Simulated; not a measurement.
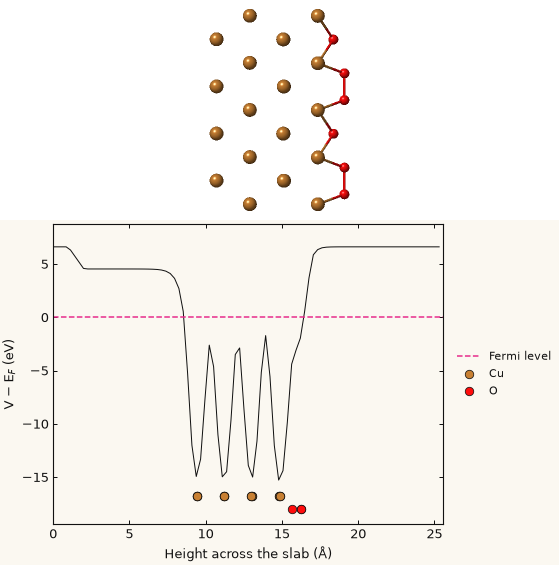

Plane-averaged electrostatic potential energy of an electron across the slab; circles at the bottom mark the heights of the atoms (positions after relaxation). The structure is drawn too.

The input:

```
crystal:
  lattice:
    - [5.0393684365, 0.0, 0.0]
    - [0.0, 5.0393684365, 0.0]
    - [0.0, 0.0, 25.5925573915]
  atoms:
    - { symbol: Cu, position: [0.25, 0.25, 0.3125908785] }
    - { symbol: Cu, position: [0.25, 0.75, 0.3125908785] }
    - { symbol: Cu, position: [0.75, 0.25, 0.3125908785] }
    - { symbol: Cu, position: [0.75, 0.75, 0.3125908785] }
    - { symbol: Cu, position: [0.5, 0.5, 0.3822082197] }
    - { symbol: Cu, position: [0.5, 0.0, 0.3822082197] }
    - { symbol: Cu, position: [0.0, 0.5, 0.3822082197] }
    - { symbol: Cu, position: [0.0, 0.0, 0.3822082197] }
    - { symbol: Cu, position: [0.75, 0.75, 0.4532979833] }
    - { symbol: Cu, position: [0.75, 0.25, 0.4532979833] }
    - { symbol: Cu, position: [0.25, 0.75, 0.4532979833] }
    - { symbol: Cu, position: [0.25, 0.25, 0.4532979833] }
    - { symbol: Cu, position: [0.0, 0.0, 0.5223607446] }
    - { symbol: Cu, position: [0.0, 0.5, 0.5223607446] }
    - { symbol: Cu, position: [0.5, 0.0, 0.5223607446] }
    - { symbol: Cu, position: [0.5, 0.5, 0.5223607446] }
    - { symbol: O, position: [0.0060902908, 0.2489266184, 0.6937973045] }
    - { symbol: O, position: [0.1292252198, 0.2270707257, 0.6467054887] }
    - { symbol: O, position: [0.0, 0.25, 0.6059788046] }
basis:
  ecutwfc: 420
kpoints:
  mp_grid: { grid: [4, 4, 1] }
hamiltonian:
  xc: pbe
  dispersion: d3bj
scf:
  occupations: { method: gaussian, width: 0.1 }
output:
  forces: true
  eigenvalues: true
relax:
  adjacent_minimum: "off"
  f_tol: 0.04
  max_steps: 100
  constraints: [{ sites: [0, 1, 2, 3, 4, 5, 6, 7] }]
efield:
  axis: 3
  dipole_correction: true
  ramp_width: 0.04
```

Run as:
```bash
dft run input.yaml --threads 8 --pin off --max-ram 20480MiB --backend cpu --events-out ev --progress --plain --runs-dir out
```

Question: Read off the work function of each face.

Answer: The work function is 6.61 eV at the right face and 4.53 eV at the left.

Question: How thick are slab and vacuum?

Answer: The outermost atoms are 6.8 Å apart, which leaves 18.8 Å of vacuum in a cell 25.6 Å high.

Question: Do the two faces differ, and what does that say about the slab's dipole?

Answer: The vacuum level is 2.08 eV higher at the right than at the left, so the slab carries a dipole along its normal; the ramp in the vacuum, at or near the edge of the plot, is the dipole correction that keeps each side flat.
